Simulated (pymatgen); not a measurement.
# From the angles of a powder pattern to the lattice

A cubic substance gives the powder pattern below with Mo Kα radiation (0.7107 Å). The first seven lines stand at 2θ = 17.58°, 20.33°, 28.90°, 34.03°, 35.59°, 41.33° and 45.23°. What is the lattice, and how long is the edge of its cell?

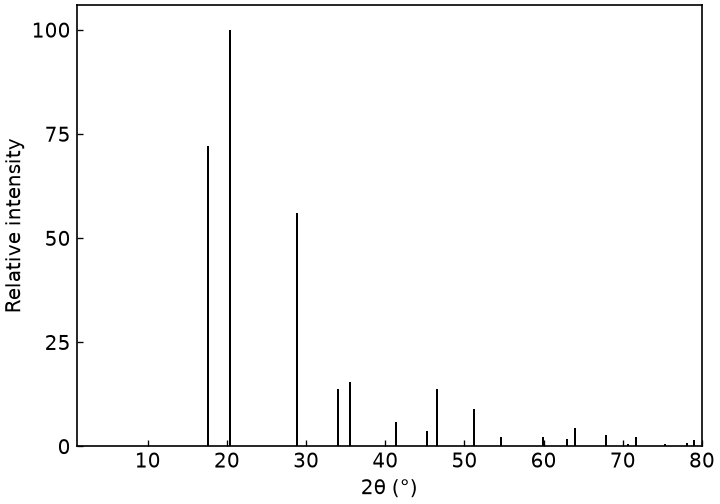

## Working

For a cubic cell sin² θ = λ²(h² + k² + l²)/(4a²), so the values of sin² θ stand to each other as sums of three squares. Divided by the first they become whole only when multiplied by 3:

| 2θ (°) | sin² θ | ratio to the first | × 3 | hkl | a (Å) |
| --- | --- | --- | --- | --- | --- |
| 17.58 | 0.02335 | 1.000 | 3 | 111 | 4.028 |
| 20.33 | 0.03115 | 1.334 | 4 | 200 | 4.027 |
| 28.90 | 0.06227 | 2.666 | 8 | 220 | 4.028 |
| 34.03 | 0.08563 | 3.667 | 11 | 311 | 4.028 |
| 35.59 | 0.09340 | 4.000 | 12 | 222 | 4.028 |
| 41.33 | 0.12454 | 5.333 | 16 | 400 | 4.028 |
| 45.23 | 0.14787 | 6.332 | 19 | 331 | 4.028 |

The sums 3, 4, 8, 11, 12, 16, 19 belong to indices that are all even or all odd ((111), (200), (220), (311), (222), (400), (331)), which marks a face-centred lattice. Each line then gives a = λ√(h² + k² + l²)/(2 sin θ); the mean is 4.028 Å. The pattern is a simulation for LiF, whose cell in it measures 4.028 Å. Lines under 0.5 % of the strongest are left out.

The run (pymatgen, X-ray powder pattern, LiF) took 3.3 s on 1 thread of Arm Neoverse N1, shared host.
